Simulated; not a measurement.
# How the atoms of Al vibrate

Al in the hexagonal space group P6₃/mmc. Drawn are three of the zone-centre modes. The arrows give direction and relative size of each atom's displacement. Modes computed with LDA from force constants that density-functional perturbation theory gave on 3 × 3 × 1 wavevectors (a plane-wave cutoff of 420 eV and 12 × 12 × 4 k-points).

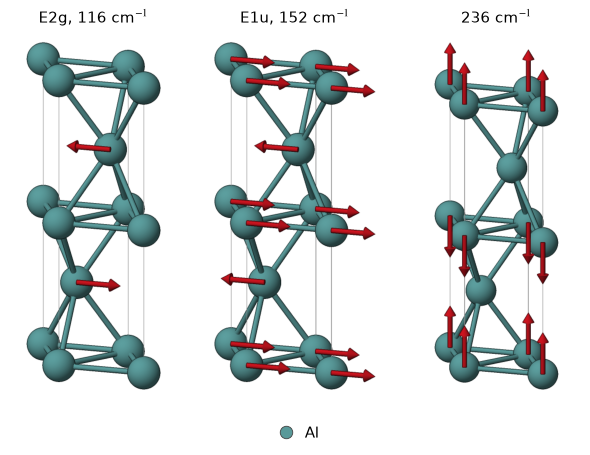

The E2g mode at 116 cm⁻¹ is twofold, so the motion can also point elsewhere. The E1u mode at 152 cm⁻¹ is twofold, so the motion can also point elsewhere. The mode at 236 cm⁻¹.

Al normally takes another structure (Fm3̄m).

The underlying crystal structure is not the ambient form of Al, or its cell was measured under non-ambient conditions.

Cost of the run (DFPT phonons, LDA, Al, 4 atoms, k-mesh 12×12×4, cutoff 420 eV, q-mesh 3×3×1): 31 s of wall time on 4 threads of Arm Neoverse V2, shared host.
